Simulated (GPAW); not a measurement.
**KBr (Fm-3m): changed settings of a GW run in GPAW**

A base run on KBr (Fm-3m), then changed inputs.

Program: GPAW 26.7.0. Level of theory: PBE and many-body steps on it, plane waves. Results are calculated unless marked as measured.

### Step 1. Set-up

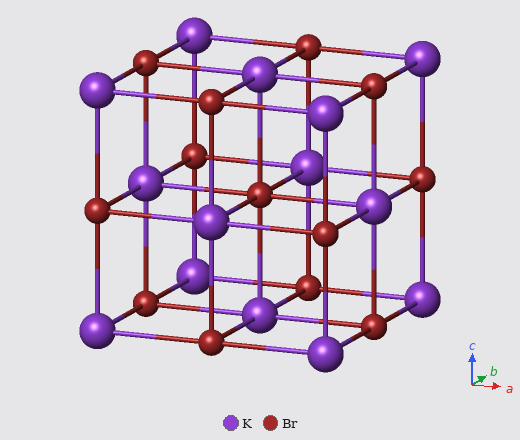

The starting structure, seen slightly off an axis (potassium purple, bromine red). This picture shows the conventional cell, with its axes. Some periodic images of atoms are drawn too.

Structure file:

```cif
data_structure
_symmetry_space_group_name_H-M 'Fm-3m'
_symmetry_Int_Tables_number 225
_cell_length_a 6.6000
_cell_length_b 6.6000
_cell_length_c 6.6000
_cell_angle_alpha 90.000
_cell_angle_beta 90.000
_cell_angle_gamma 90.000
_cell_volume 287.50
loop_
_atom_site_label
_atom_site_type_symbol
_atom_site_symmetry_multiplicity
_atom_site_Wyckoff_symbol
_atom_site_fract_x
_atom_site_fract_y
_atom_site_fract_z
_atom_site_occupancy
K1 K 4 a 0.00000 0.00000 0.00000 1
Br1 Br 4 b 0.50000 0.00000 0.00000 1
```

The cell and positions come from the Crystallography Open Database and are kept as given unless a step says otherwise.

### Step 2. Base

This step: GPAW 26.7.0; G0W0 on PBE, plane waves, PAW.

Now the one-shot GW correction: screening in the RPA, then the self-energy of the levels asked for.

The input, run.py:

```python
import json
import numpy as np
from gpaw.mpi import world
from gpaw.response.g0w0 import G0W0

gw = G0W0('full.gpw',
    filename='gw',
    kpts=[0],
    bands=(6, 10),
    ecut=105,
    nbands=175,
    integrate_gamma='WS',
    ppa=True)
gw.calculate()
res = {mode: {k: v for k, v in r.items() if k != 'sigma_eskwn'}
       for mode, r in gw.all_results.items()}

if world.rank == 0:
    with open('result.json', 'w') as f:
        json.dump(res, f, default=lambda x: x.tolist())
```

Run with:

```console
$ mpirun -n 8 gpaw python run.py
```

Numbers of over 12 decimals in the logs are rounded to 6 here.

What it wrote:

```text
Using integrator: PointIntegrator
FrequencyGridDescriptor(from 0.000+0.000j to 0.000+27.211j eV, 2 points)
Nonperiodic BCs:  [False False False]
Using integrator: PointIntegrator
FrequencyGridDescriptor(from 0.000+0.000j to 0.000+27.211j eV, 2 points)
Nonperiodic BCs:  [False False False]
  ___  _ _ _
 |   || | | |
 | | || | | |
 |__ ||_____|
 |___|

BZ k-points: Symmetries present (total): 48

  [... matrices ...]
64 k-points: 4 x 4 x 4 Monkhorst-Pack grid + [1/8,1/8,1/8]
8 k-points in the irreducible part of the Brillouin zone
       k-points in crystal coordinates                weights
   0:     0.00000000    0.00000000    0.00000000          1/64
   1:     0.25000000    0.25000000    0.00000000          6/64
   2:     0.25000000    0.25000000    0.25000000          8/64
   3:     0.50000000    0.25000000   -0.25000000          6/64
   4:     0.50000000    0.25000000    0.25000000         12/64
   5:     0.50000000    0.50000000    0.00000000          3/64
   6:     0.50000000    0.50000000    0.25000000         24/64
   7:     0.50000000    0.50000000    0.50000000          4/64

Distributing spins, k-points and bands (1 x 1 x 4) over 8 processes
Number of blocks: 1

Quasi particle states:
k-points (IBZ indices): [0]
Band range: (6, 10)
  [... matrices ...]
Computational parameters:
Plane wave cut-off: 105 eV
Number of bands: 175
Coulomb cutoff: None
Broadening: 0.1 eV

fxc modes: GW
Kernel: RPA
Using Godby-Needs plasmon-pole approximation:
  Fitting energy: i*E0, E0 = 1.000 Hartree
Summing all q:

Calculating screened Coulomb potential
No Coulomb truncation
FrequencyGridDescriptor(from 0.000+0.000j to 0.000+27.211j eV, 2 points)
Removing empty qpoint cache files...

Calculating chi0 body with:
    Ground state adapter containing:
    Number of spins: 1
    Number of kpoints: 64
    Number of irreducible kpoints: 8
    Number of completely occupied states: 8
    Number of partially occupied states: 8
    Occupied states memory: 1.6875 M / cpu

    Linear response parametrization:
    q_c: [0.0, 0.0, 0.0]
    Number of frequency points: 2
    Planewave cutoff: 105.0
    Number of bands: 175
    Number of planewaves: 169
    Broadening (eta): 1e-06
    comm.size: 8
    kncomm.size: 8
    blockcomm.size: 1

    Memory estimate of potentially large arrays:
        chi0_wGG: 0.871613 M / cpu
Integrating chi0 body.

Symmetries of q_c:
    Direct symmetries (Uq -> q): 48
    Indirect symmetries (TUq -> q): 0
In total 48 allowed symmetries.

  [... matrices ...]
8 groups of equivalent kpoints. 87.5% reduction.

Integral kind: response function
Integrating chi0 head and wings.

Symmetries of q_c:
    Direct symmetries (Uq -> q): 48
    Indirect symmetries (TUq -> q): 0
In total 48 allowed symmetries.

  [... matrices ...]
8 groups of equivalent kpoints. 87.5% reduction.

Integral kind: response function wings

Calculating chi0 body with:
    Ground state adapter containing:
    Number of spins: 1
    Number of kpoints: 64
    Number of irreducible kpoints: 8
    Number of completely occupied states: 8
    Number of partially occupied states: 8
    Occupied states memory: 1.6875 M / cpu

    Linear response parametrization:
[... the further q-points ...]

Results:
f:      Occupation numbers
eps:     KS-eigenvalues [eV]
vxc:     KS vxc [eV]
exx:     Exact exchange [eV]
sigma:   Self-energies [eV]
dsigma:  Self-energy derivatives
Z:       Renormalization factors
qp:      QP-energies [eV]

k-point 0 (0): (0.000, 0.000, 0.000)                GW
band       f     eps     vxc     exx   sigma  dsigma       Z      qp
                                                                   GW
   6   1.000  -0.198 -15.562 -19.429   1.625  -0.213   0.825  -2.046
   7   1.000  -0.198 -15.562 -19.429   1.624  -0.213   0.825  -2.046
   8   0.000   4.244  -7.850  -4.294  -2.861  -0.146   0.873   4.851
   9   0.000   7.404  -8.823  -4.131  -3.066  -0.152   0.868   8.816
```

The job ended after 41 s (8 MPI ranks of Arm Neoverse V1, shared host; peak memory 2.3 GiB).

This step gave:

```yaml
g0w0_gap_on_the_points_computed: 6.897 eV
least_direct_g0w0_gap_on_the_computed_points: 6.897 eV
z_at_the_valence_top: 0.8247
z_at_the_conduction_bottom: 0.8729
starting_gap_on_the_mesh: 4.442 eV
k_of_the_valence_top: 0, 0, 0
k_of_the_conduction_bottom: 0, 0, 0
```

The gap on the mesh goes from 4.44 eV to 6.90 eV, a correction of +2.46 eV.

### Step 3. Low response cutoff

run.py, as its differences from that of step 2:

```diff
@@ -9,4 +9,4 @@
     bands=(6, 10),
-    ecut=105,
-    nbands=175,
+    ecut=30,
+    nbands=270,
     integrate_gamma='WS',
```

Run with:

```console
$ mpirun -n 8 gpaw python run.py
```

What it wrote:

```text
Using integrator: PointIntegrator
FrequencyGridDescriptor(from 0.000+0.000j to 0.000+27.211j eV, 2 points)
Nonperiodic BCs:  [False False False]
Using integrator: PointIntegrator
FrequencyGridDescriptor(from 0.000+0.000j to 0.000+27.211j eV, 2 points)
Nonperiodic BCs:  [False False False]
  ___  _ _ _
 |   || | | |
 | | || | | |
 |__ ||_____|
 |___|

BZ k-points: Symmetries present (total): 48

  [... matrices ...]
64 k-points: 4 x 4 x 4 Monkhorst-Pack grid + [1/8,1/8,1/8]
8 k-points in the irreducible part of the Brillouin zone
       k-points in crystal coordinates                weights
   0:     0.00000000    0.00000000    0.00000000          1/64
   1:     0.25000000    0.25000000    0.00000000          6/64
   2:     0.25000000    0.25000000    0.25000000          8/64
[...]
6:     0.50000000    0.50000000    0.25000000         24/64
   7:     0.50000000    0.50000000    0.50000000          4/64

Distributing spins, k-points and bands (1 x 1 x 4) over 8 processes
Number of blocks: 1

Quasi particle states:
k-points (IBZ indices): [0]
Band range: (6, 10)
  [... matrices ...]
Computational parameters:
Plane wave cut-off: 30 eV
Number of bands: 270
Coulomb cutoff: None
Broadening: 0.1 eV

fxc modes: GW
Kernel: RPA
Using Godby-Needs plasmon-pole approximation:
  Fitting energy: i*E0, E0 = 1.000 Hartree
Summing all q:

Calculating screened Coulomb potential
No Coulomb truncation
FrequencyGridDescriptor(from 0.000+0.000j to 0.000+27.211j eV, 2 points)
Removing empty qpoint cache files...

Calculating chi0 body with:
    Ground state adapter containing:
    Number of spins: 1
    Number of kpoints: 64
    Number of irreducible kpoints: 8
    Number of completely occupied states: 8
    Number of partially occupied states: 8
    Occupied states memory: 1.6875 M / cpu

    Linear response parametrization:
    q_c: [0.0, 0.0, 0.0]
    Number of frequency points: 2
    Planewave cutoff: 30.0
    Number of bands: 270
    Number of planewaves: 27
    Broadening (eta): 1e-06
    comm.size: 8
    kncomm.size: 8
    blockcomm.size: 1

    Memory estimate of potentially large arrays:
        chi0_wGG: 0.022247 M / cpu
Integrating chi0 body.

Symmetries of q_c:
    Direct symmetries (Uq -> q): 48
    Indirect symmetries (TUq -> q): 0
In total 48 allowed symmetries.

  [... matrices ...]
8 groups of equivalent kpoints. 87.5% reduction.

Integral kind: response function
Integrating chi0 head and wings.

Symmetries of q_c:
    Direct symmetries (Uq -> q): 48
    Indirect symmetries (TUq -> q): 0
In total 48 allowed symmetries.

  [... matrices ...]
8 groups of equivalent kpoints. 87.5% reduction.

Integral kind: response function wings

Calculating chi0 body with:
    Ground state adapter containing:
    Number of spins: 1
    Number of kpoints: 64
    Number of irreducible kpoints: 8
    Number of completely occupied states: 8
    Number of partially occupied states: 8
    Occupied states memory: 1.6875 M / cpu

    Linear response parametrization:
    q_c: [0.25, 0.25, 0.0]
[... the further q-points ...]

Results:
f:      Occupation numbers
eps:     KS-eigenvalues [eV]
vxc:     KS vxc [eV]
exx:     Exact exchange [eV]
sigma:   Self-energies [eV]
dsigma:  Self-energy derivatives
Z:       Renormalization factors
qp:      QP-energies [eV]

k-point 0 (0): (0.000, 0.000, 0.000)                GW
band       f     eps     vxc     exx   sigma  dsigma       Z      qp
                                                                   GW
   6   1.000  -0.198 -15.562 -19.429   2.054  -0.194   0.837  -1.715
   7   1.000  -0.198 -15.562 -19.429   2.054  -0.194   0.837  -1.715
   8   0.000   4.244  -7.850  -4.294  -2.969  -0.145   0.873   4.756
   9   0.000   7.404  -8.823  -4.131  -3.075  -0.150   0.869   8.810
```

The job ended after 43 s (8 MPI ranks; peak memory 2.5 GiB; 4.9 min of CPU time).

This step gave:

* G0W0 gap on the points computed: 6.472 eV
* least direct G0W0 gap on the computed points: 6.472 eV
* Z at the valence top: 0.8373
* Z at the conduction bottom: 0.8730
* starting gap on the mesh: 4.442 eV
* k of the valence top: 0, 0, 0
* k of the conduction bottom: 0, 0, 0

### Step 4. Unknown treatment of q = 0

run.py, as its differences from that of step 3:

```diff
@@ -9,5 +9,5 @@
     bands=(6, 10),
-    ecut=30,
+    ecut=140,
     nbands=270,
-    integrate_gamma='WS',
+    integrate_gamma='analytic',
     ppa=True)
```

Run with:

```console
$ mpirun -n 8 gpaw python run.py
```

What it wrote:

```text

--- the script ended with ---
KeyError: 'analytic'
```

Elapsed: 13 s, on 8 MPI ranks; peak memory 0.94 GiB.

The run stopped with an error after 13 s.

The fault put into this input: unknown treatment of q = 0.

### Step 5. Side by side

Times are wall times on 8 MPI ranks of Arm Neoverse V1, shared host, good to a factor of about two.

```
                run   mesh  bands  screening cutoff (eV)  DFT gap (eV)  gap on the mesh (eV)  direct (eV)  time
               base  4×4×4    175                    105         4.442                 6.897        6.897  41 s
low response cutoff  4×4×4    270                     30         4.442                 6.472        6.472  43 s
```

### Step 6. Summary of results

```
base                : 6.897 eV
low response cutoff : 6.472 eV
known limits        : not at the basis limit; no spin-orbit coupling
```

What this shows: Low response cutoff: −0.425 eV against base (keys changed: ecut_chi and nbands; the shift is their joint effect). Bands and cutoff are finite, so the gap is not at the basis limit. The miss can reach some tenths of an eV and take either sign; the mesh is an error of its own. These stock PAW sets were not made for GW; the filled d or f shell of Br lies in the frozen core, which bears on start and correction. In the G0W0 runs levels were corrected at 1 k point alone, so a gap called «on the mesh» is the least over those, and an edge elsewhere would be missed. The many-body steps are scalar-relativistic: spin-orbit coupling is not in them.

[Paths, hosts, dates, memory and timing lines, banners, echoed tables and standing remarks are left out of the program output.]

[Logs are printed without paths, hosts, clocks, repeated set-up lines and the standing remarks that a program may print on its own settings, such as how far it seeks lower states.]

[Runs of the session that timed out or met a known fault of the program may be left out.]

[Hosts, paths, dates, database ids (printed as entryN), source tags and the programs' standing remarks are cut or masked in the printed files.]
